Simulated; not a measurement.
**Single-point calculation, with input and output: Ga₂₄CuSb₂₄ (charge +1) (part 1 of 2)**

Ga₂₄CuSb₂₄ (defect cell, 49 atoms in the cell, total charge +1), computed with DFT PBE, scalar-relativistic, plane waves, PAW, spin-polarised.

The structure derives from a Materials Project entry.

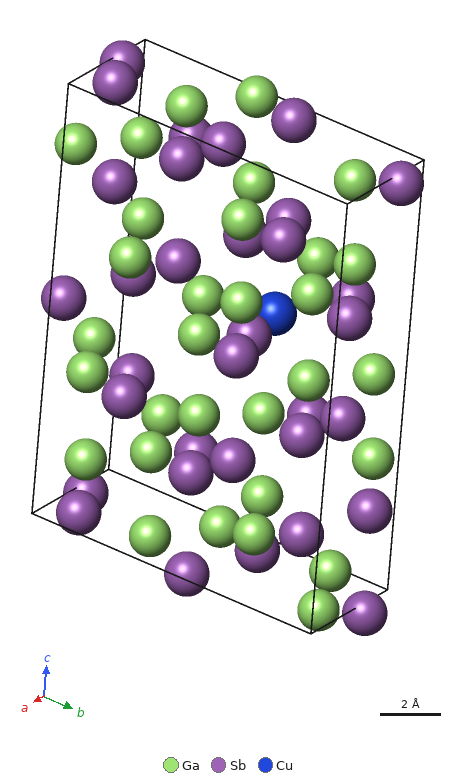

Fig. 1: The structure as given in the input (spheres-only view of the cell of the calculation, seen slightly off an axis). An atom can appear more than once, as a periodic image.

### Input file
```yaml
crystal:
  lattice:
    - [6.480779, -3.741679, 7.132965]
    - [-6.480779, 3.741679, 7.132965]
    - [-6.480779, -11.225038, -7.132964]
  atoms:
    - { symbol: Ga, position: [0.0792692536, 0.4227273559, -0.0065863125] }
    - { symbol: Ga, position: [0.5767515255, 0.9127961689, -0.0124779786] }
    - { symbol: Ga, position: [0.7508804071, 0.5793342801, 0.8203604558] }
    - { symbol: Ga, position: [0.2295660342, 0.0742662426, 0.8159363944] }
    - { symbol: Ga, position: [0.4169668583, 0.7579993877, 0.6628025118] }
    - { symbol: Ga, position: [0.9023517486, 0.2398838411, 0.6527663397] }
    - { symbol: Ga, position: [0.0820971176, 0.9100282126, 0.4842769909] }
    - { symbol: Ga, position: [0.548097719, 0.4111911529, 0.4851234016] }
    - { symbol: Ga, position: [0.7431459355, 0.0856182199, 0.3268322446] }
    - { symbol: Ga, position: [0.2417374872, 0.5800319913, 0.3177953184] }
    - { symbol: Ga, position: [0.4201738897, 0.2473477239, 0.1526737559] }
    - { symbol: Ga, position: [0.8999481449, 0.7488337944, 0.1513230546] }
    - { symbol: Ga, position: [0.1867857783, 0.8434692259, 0.0192703143] }
    - { symbol: Ga, position: [0.6743644719, 0.3329416176, 0.0074694285] }
    - { symbol: Ga, position: [0.8471197726, 0.0047667354, 0.8452236558] }
    - { symbol: Ga, position: [0.3460014185, 0.5058442322, 0.8440974798] }
    - { symbol: Ga, position: [0.5177865725, 0.1757754297, 0.6859408436] }
    - { symbol: Ga, position: [-0.0040105257, 0.6616237925, 0.6756941753] }
    - { symbol: Ga, position: [0.1741181054, 0.3202145371, 0.510244983], spin: 0.2 }
    - { symbol: Ga, position: [0.6755591986, 0.8358756757, 0.5101668876] }
    - { symbol: Ga, position: [0.8549793564, 0.5122725496, 0.3572786735] }
    - { symbol: Ga, position: [0.3421116015, -0.001961965, 0.3395068072] }
    - { symbol: Ga, position: [0.5139240775, 0.6683605575, 0.177104089] }
    - { symbol: Ga, position: [0.0127456231, 0.1736151198, 0.1754876755] }
    - { symbol: Sb, position: [0.2811404528, 0.6092399371, 0.0111924617] }
    - { symbol: Sb, position: [0.7773413856, 0.105337664, 0.0085660753] }
    - { symbol: Sb, position: [0.9536906394, 0.7780811826, 0.8498964359] }
    - { symbol: Sb, position: [0.4353798941, 0.2715481721, 0.8431808979] }
    - { symbol: Sb, position: [0.6170040252, 0.9446067395, 0.6791648494] }
    - { symbol: Sb, position: [0.1063774875, 0.4326054423, 0.6767413591], spin: 0.2 }
    - { symbol: Sb, position: [0.2893179733, 0.1007620147, 0.5121984958] }
    - { symbol: Sb, position: [0.7587497471, 0.5995905719, 0.5098856303] }
    - { symbol: Sb, position: [0.9445731304, 0.2707838165, 0.3425646164], spin: 0.2 }
    - { symbol: Sb, position: [0.4442984882, 0.7706579417, 0.3406847102] }
    - { symbol: Sb, position: [0.6242997585, 0.4433007483, 0.1802397191] }
    - { symbol: Sb, position: [0.1055387076, 0.9421845173, 0.1778549041] }
    - { symbol: Sb, position: [0.3489138285, 0.0161082972, -0.0143760165] }
    - { symbol: Sb, position: [0.8448512454, 0.5142658989, -0.012587557] }
    - { symbol: Sb, position: [0.0117718778, 0.1912542853, 0.8268327524] }
    - { symbol: Sb, position: [0.5224730059, 0.6810354884, 0.8233333806] }
    - { symbol: Sb, position: [0.6779493383, 0.3502599382, 0.6524672726] }
    - { symbol: Sb, position: [0.1742779216, 0.8369140266, 0.6487554841] }
    - { symbol: Sb, position: [0.323836243, 0.5288063107, 0.4922422004], spin: 0.2 }
    - { symbol: Sb, position: [0.8528156519, 0.0096938816, 0.488585215] }
    - { symbol: Sb, position: [0.0122515115, 0.6821926641, 0.3158997958] }
    - { symbol: Sb, position: [0.5104616387, 0.1819851112, 0.3209125454] }
    - { symbol: Sb, position: [0.6765229154, 0.8567671128, 0.1581005119] }
    - { symbol: Sb, position: [0.1902550192, 0.3479433532, 0.1553637476] }
    - { symbol: Cu, position: [0.0739546497, 0.5479326209, 0.5231482742], spin: 0.2 }
magnetization:
  spin_polarized: true
total_charge: 1
basis:
  ecutwfc: 420
  fft_grid_basis: typed
kpoints:
  mp_grid: { grid: [1, 1, 1] }
hamiltonian:
  xc: pbe
  pseudopotentials: { kind: paw }
scf:
  occupations: { method: gaussian, width: 0.05 }
output:
  forces: true
  stress: false
  eigenvalues: true
  bader: true
  write_density: true
  volumetric_format: npy
  populations: true
```

Launch command:
```bash
dft run input.yaml --threads 8 --pin off --max-ram 16384MiB --backend cpu --events-out ev --progress --plain --runs-dir out
```

### Output
```
Engine: dft, aarch64-unknown-linux-gnu
Pseudopotentials: kind: paw
Pseudopotential: Ga, paw, valence charge 13, recommended cutoff 420 eV (normal), Ga.paw
Pseudopotential: Sb, paw, valence charge 15, recommended cutoff 420 eV (normal), Sb.paw
Pseudopotential: Cu, paw, valence charge 19, recommended cutoff 420 eV (normal), Cu.paw
Functional definition: PBE
  parameter kappa = 0.804
  parameter beta = 0.06672455060314922
  exchange = pbe_x(kappa = kappa, mu = beta*pi^2/3)
  correlation = pbe_c(beta = beta)
Crystal: 49 atoms, lattice volume = 1383.738 Å³
Basis set: ecut = 420 eV, 27057 PW (Γ), exchange–correlation on 144×144×200 points (8 copies of the dense FFT grid, shifted against one another)
Bands: 415, of which v1, the nominal top of the filled ones, is band 345 counted from 1 (344 counted from 0)
Symmetry: 1 space group operations
Space group: P1 (ITA 1), of the structure as read, at distance tolerance 1.1e-4 Å
Magnetic group: BNS 1.1 (UNI 1), of the structure as read, at distance tolerance 1.1e-4 Å
k-points: 1
Non-local potential: Ga, projectors of the file, l = 0: 2, l = 1: 2, l = 2: 3, l = 3: 1
Non-local potential: Sb, projectors of the file, l = 0: 2, l = 1: 2, l = 2: 2, l = 3: 2
Non-local potential: Cu, projectors of the file, l = 0: 3, l = 1: 2, l = 2: 3, l = 3: 1
PAW form: soft (Blöchl's): semilocal exchange-correlation on the pseudo side does not see the compensation charge
PAW one-centre angular grid: Ga, 590 points (default); XC on 64 Gauss nodes
PAW one-centre angular grid: Sb, 590 points (default); XC on 64 Gauss nodes
PAW one-centre angular grid: Cu, 590 points (default); XC on 64 Gauss nodes
Initial density: superposition of atomic densities (chi_scale 0.1, normalization cell)
Starting moments: Σ|m| = 1 μB on 5 of 49 sites
Initial wavefunctions: pseudopotential atomic-orbital guess
Functional: x = pbe(κ = 0.804, μ = 0.2195149727645171), c = pbe(β = 0.06672455060314922)
iter 1 solved again at ethr=1.92e-3 eV; its pass at ethr=3.10e-3 eV (dr2=1.33e1 eV) is discarded
SCF iter   1: F=—  HF=-253059.700352 eV  |F-HF|=—  |Δ(HF+E_count)|=         —  Δρ=1.85e-2 (↑1.85e-2 ↓1.65e-2)  dr2=1.33e1  dr2_m=2.17e-1  M=0.035 μB ∫|m|=0.158 μB  β_m=0.30  ethr=1.92e-3  ⟨swp⟩=3.0  Hψ=4028  notcnv=0
preconditioner: auto → Resta (q_TF=auto, 2.430 Å⁻¹)  ε∞=3.5  [insulator: Δε(μ)=0.136 eV  Ē_g=13.331 eV  σ=0.050 eV  W_gap=0.95  n_scr=318 (ndim 8)  ℏωp=21.0 eV  f_vac=0.021  D(μ)=5.16/eV (n_scr^D=10)  ε∞_Penn≈3.5]
spin=Collinear: Resta preconditioning applied to the charge; magnetization (m = ρ↑ − ρ↓) channel mixes plain (no charge-response kernel on spin).
SCF iter   2: F=—  HF=-253059.035515 eV  |F-HF|=—  |Δ(HF+E_count)|=   6.65e-1  Δρ=1.29e-2 (↑1.08e-2 ↓1.29e-2)  dr2=6.21e0  dr2_m=1.31e-1  M=0.047 μB ∫|m|=0.088 μB  β_m=0.30  ethr=1.92e-3  ⟨swp⟩=2.0  Hψ=1660  notcnv=0
SCF iter   3: F=—  HF=-253058.483893 eV  |F-HF|=—  |Δ(HF+E_count)|=   5.52e-1  Δρ=9.12e-3 (↑9.12e-3 ↓8.30e-3)  dr2=3.38e0  dr2_m=6.23e-2  M=0.044 μB ∫|m|=0.084 μB  β_m=0.30  ethr=9.00e-4  ⟨swp⟩=2.0  Hψ=1660  notcnv=0  defer=126
SCF iter   4: F=—  HF=-253058.109512 eV  |F-HF|=—  |Δ(HF+E_count)|=   3.74e-1  Δρ=2.44e-3 (↑2.44e-3 ↓1.80e-3)  dr2=2.04e-1  dr2_m=3.33e-2  M=0.051 μB ∫|m|=0.074 μB  β_m=0.30  ethr=4.91e-4  ⟨swp⟩=2.0  Hψ=1068  notcnv=0  defer=126
SCF iter   5: F=—  HF=-253058.124581 eV  |F-HF|=—  |Δ(HF+E_count)|=   1.51e-2  Δρ=2.54e-3 (↑1.41e-3 ↓2.54e-3)  dr2=1.43e-1  dr2_m=1.77e-2  M=0.029 μB ∫|m|=0.051 μB  β_m=0.30  ethr=2.96e-5  ⟨swp⟩=2.0  Hψ=1408  notcnv=0  defer=126
SCF iter   6: F=—  HF=-253058.127839 eV  |F-HF|=—  |Δ(HF+E_count)|=   3.26e-3  Δρ=1.09e-3 (↑8.92e-4 ↓1.09e-3)  dr2=1.62e-2  dr2_m=9.07e-3  M=0.022 μB ∫|m|=0.041 μB  β_m=0.30  ethr=2.07e-5  ⟨swp⟩=2.0  Hψ=1640  notcnv=0  defer=126
SCF iter   7: F=—  HF=-253058.144083 eV  |F-HF|=—  |Δ(HF+E_count)|=   1.62e-2  Δρ=7.30e-4 (↑7.30e-4 ↓5.63e-4)  dr2=3.01e-3  dr2_m=4.72e-3  M=0.016 μB ∫|m|=0.032 μB  β_m=0.30  ethr=2.35e-6  ⟨swp⟩=2.0  Hψ=1146  notcnv=0  defer=126
SCF iter   8: F=—  HF=-253058.147157 eV  |F-HF|=—  |Δ(HF+E_count)|=   3.07e-3  Δρ=5.11e-4 (↑5.11e-4 ↓4.00e-4)  dr2=7.99e-4  dr2_m=2.48e-3  M=0.013 μB ∫|m|=0.026 μB  β_m=0.30  ethr=4.37e-7  ⟨swp⟩=2.0  Hψ=906  notcnv=0  defer=126
Mixer restart at iter 8: flushing history
spin-set hold released at iteration 8 (site moments contracting): the magnetisation degrees of freedom join the quasi-Newton model from the next iteration; the mixer history was flushed
SCF iter   9: F=—  HF=-253058.147573 eV  |F-HF|=—  |Δ(HF+E_count)|=   4.17e-4  Δρ=3.50e-4 (↑3.50e-4 ↓3.06e-4)  dr2=3.16e-4  dr2_m=1.31e-3  M=0.011 μB ∫|m|=0.021 μB  β_m=0.65  ethr=1.16e-7  ⟨swp⟩=2.0  Hψ=814  notcnv=0  defer=126
SCF iter  10: F=—  HF=-253058.148675 eV  |F-HF|=—  |Δ(HF+E_count)|=   1.10e-3  Δρ=2.42e-4 (↑2.42e-4 ↓1.87e-4)  dr2=2.02e-3  dr2_m=1.07e-5  M=0.003 μB ∫|m|=0.006 μB  β_m=0.46  ethr=4.57e-8  ⟨swp⟩=2.5  Hψ=1435  notcnv=0  defer=126
SCF iter  11: F=—  HF=-253058.148356 eV  |F-HF|=—  |Δ(HF+E_count)|=   3.19e-4  Δρ=3.91e-5 (↑1.92e-5 ↓3.91e-5)  dr2=3.80e-5  dr2_m=4.17e-6  M=0.002 μB ∫|m|=0.005 μB  β_m=0.56  ethr=4.57e-8  ⟨swp⟩=3.0  Hψ=1474  notcnv=0  defer=126
SCF iter  12: F=—  HF=-253058.148762 eV  |F-HF|=—  |Δ(HF+E_count)|=   4.07e-4  Δρ=1.58e-5 (↑1.02e-5 ↓1.58e-5)  dr2=8.90e-6  dr2_m=8.38e-7  M=0.001 μB ∫|m|=0.003 μB  β_m=0.72  ethr=5.51e-9  ⟨swp⟩=2.0  Hψ=1394  notcnv=0  defer=126
SCF iter  13: F=—  HF=-253058.148787 eV  |F-HF|=—  |Δ(HF+E_count)|=   2.44e-5  Δρ=4.73e-6 (↑4.73e-6 ↓4.72e-6)  dr2=1.59e-6  dr2_m=5.61e-9  M=0.000 μB ∫|m|=0.001 μB  β_m=0.71  ethr=1.29e-9  ⟨swp⟩=2.0  Hψ=1272  notcnv=0  defer=126
SCF iter  14: F=—  HF=-253058.148789 eV  |F-HF|=—  |Δ(HF+E_count)|=   2.02e-6  Δρ=2.30e-6 (↑1.34e-6 ↓2.30e-6)  dr2=2.73e-7  dr2_m=9.99e-9  M=0.000 μB ∫|m|=0.000 μB  β_m=0.83  ethr=2.31e-10  ⟨swp⟩=2.0  Hψ=1271  notcnv=0  defer=126
SCF iter  15: F=—  HF=-253058.148789 eV  |F-HF|=—  |Δ(HF+E_count)|=   4.04e-7  Δρ=2.46e-6 (↑1.90e-6 ↓2.46e-6)  dr2=2.02e-7  dr2_m=1.27e-9  M=0.000 μB ∫|m|=0.000 μB  β_m=0.85  ethr=1.45e-11  ⟨swp⟩=12.0  Hψ=4351  notcnv=0
SCF iter  16: F=-253058.148789 eV  HF=-253058.148789 eV  |F-HF|=2.84e-8  |Δ(HF+E_count)|=   1.94e-8  Δρ=2.86e-7 (↑2.86e-7 ↓2.38e-7)  dr2=2.95e-8  dr2_m=1.18e-10  M=-0.000 μB ∫|m|=0.000 μB  ethr=1.45e-11  ⟨swp⟩=1.0  Hψ=2234  notcnv=0
SCF 1 converged in 16 iterations: F = -253058.148789 eV  dr2 = 2.95e-8
  greatest PAW one-centre occupation: 1.000 electrons in one spin orbital (limit 2), on the Cu atom at site 48 (counted from 0), in its partial waves of l = 0
```

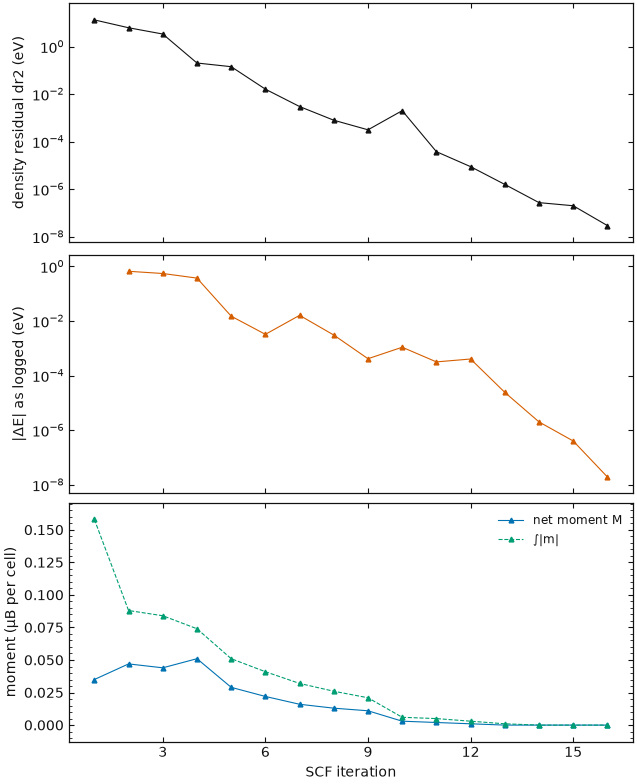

Fig. 2: Convergence of the self-consistent field: density residual dr2, size of the energy change and magnetic moment against the SCF iteration. The residual comes down, with one marked jump up, by a factor of about 6, at step 10. The net moment stays at 0.0 μB per cell, and ∫|m| falls to zero.

```
iteration 16: the least curvature of the free energy that was read at this close is 0.455 (0.614 in the run's own bands): not negative
WARN: the starting moments were not kept: the SCF closed with an absolute magnetisation of 6.6e-5 μB, where they sum to 1 μB in size (5 sites). That is at most 0.1 of that sum. Measured as dr2_m measures the in/out step, that magnetisation stands 3.5e-11 eV from none, at or under the dr2_threshold of 1.0e-7 eV: it is no larger than a step whose dr2_m would equal this threshold. The system may hold no moment; this SCF shows only that its start led to no more than that. To try another start: raise the starting moments (crystal.atoms[].spin, magnetization.per_species, magnetization.initial_magnetization, or on a non-collinear deck that types none of these the spinor_matrix: blocks that start its atoms; where the total moment is fixed, keep their sum and leave initial_magnetization as it is; typed ones take the place of any that the run laid by itself, positive ones on a crystal's lanthanoids without a Hubbard term where scf.initial_density.shell_occupations: [] is typed) or, if the notice of its spin-set hold's release reads "site moments contracting" or "site moments show no strong build", lengthen the hold (scf.mixing.spin_hold: { on: { confirm: 4 } }). Each may lead to a state that holds a moment. A second SCF, from the converged charge density, with the starting moments and any scf.initial_density.shell_occupations laid on it anew, would have followed, and was not run: the deck does not ask for one (magnetization.retry_lost_moments is false, the default). To let it run, set magnetization.retry_lost_moments: true and run the deck again, where that key's refused combinations let it; where memory then withholds it, that run's warning says so.
SCF converged after 16 iterations
Magnetization: -0.0000 μB (345.0000 up, 345.0000 down)
Absolute magnetization: 0.0001 μB (∫|ρ↑−ρ↓|, with the PAW one-centre terms)
Spin contamination: 0.0000 ħ² per cell (⟨S²⟩ above its minimum at these occupations)
Per-site moments (μB) at R_I (Å): [(-1.0868093901950748e-7, 1.0842744933494928), (-2.470446206875014e-7, 1.0840783611137528), (-1.6571657236174687e-7, 1.0882177013360737), (-2.3845288419128286e-7, 1.0860031967909478), (7.7735427796181e-8, 1.088707526180552), (-1.1053598013133835e-7, 1.0862501846854198), (-1.6361165149288283e-7, 1.0894443358364378), (-1.3957945474677536e-7, 1.100787679964255), (7.164917230618986e-8, 1.0862518672808272), (-3.8997820280733485e-8, 1.0882928520192228), (-1.5408231296520215e-7, 1.091794467089303), (-2.614568581304611e-7, 1.0848936798297866), (1.8879403725112453e-7, 1.0867633507283945), (5.836502324270872e-8, 1.0854615051124419), (1.0747954517137337e-7, 1.091482749957005), (2.418269768037722e-7, 1.0852832790170268), (2.58017265006296e-7, 1.0849364577150897), (3.0924868278999346e-7, 1.0646029685856921), (1.5275039884256506e-7, 1.0690993114586969), (1.1690328076548401e-7, 1.0838494763245365), (4.418015082940188e-7, 1.0839382168284442), (9.384440264755798e-8, 1.0831745659194092), (9.044633408021554e-8, 1.0920703057139223), (3.640122740846542e-7, 1.0835004766974439), (-7.760456600290972e-9, 1.0867633507283945), (-4.169410946477531e-8, 1.0854615051124419), (-1.4301323747404649e-7, 1.0925706092231493), (3.806633919035707e-8, 1.0852832790170268), (9.904364107396259e-8, 1.0849364577150897), (-8.399511060671533e-7, 1.10484223116013), (1.0980584244016768e-7, 1.0793150446047652), (1.7034426797866504e-7, 1.0838494763245365), (-9.561128702911114e-7, 1.0955882489963948), (-7.0167106109654e-8, 1.0831745659194092), (-1.395959207109667e-7, 1.0920703057139223), (3.0743089659667246e-8, 1.0835004766974439), (-3.943279652742817e-7, 1.0840783611137528), (-5.164032407301493e-7, 1.0842744933494928), (-3.8680862349428405e-7, 1.0860031967909478), (-4.801169386907287e-7, 1.0882177013360737), (-4.761009548371189e-7, 1.0862501846854198), (-5.654547049147007e-7, 1.088707526180552), (-1.1204658044159738e-6, 1.0988237764935196), (-4.8538379976261e-7, 1.0894443358364378), (-3.052903227318233e-7, 1.0882928520192228), (-5.038867393867881e-7, 1.0862518672808272), (-4.6087846026086657e-7, 1.0848936798297866), (-4.5683248186342965e-7, 1.091794467089303), (-7.453525149346175e-7, 1.0646029685856921)]
Free energy (F): -253058.148789 eV
Harris-Foulkes:  -253058.148789 eV  (|F-HF|=2.84e-8)
Internal energy: -253058.127838 eV  (E = F + TS)
E sigma→0 (E₀):  -253058.138314 eV
Entropy (-TS):   -0.020951 eV (-0.428 meV/atom)
Fermi energy:    7.795100 eV
```

Run time: the run behind this (49 atoms in its input) took 2.1 min of wall time on 8 threads of Arm Neoverse V2, with a peak memory of 3.3 GiB. The host was shared with other jobs. The program was a development build.
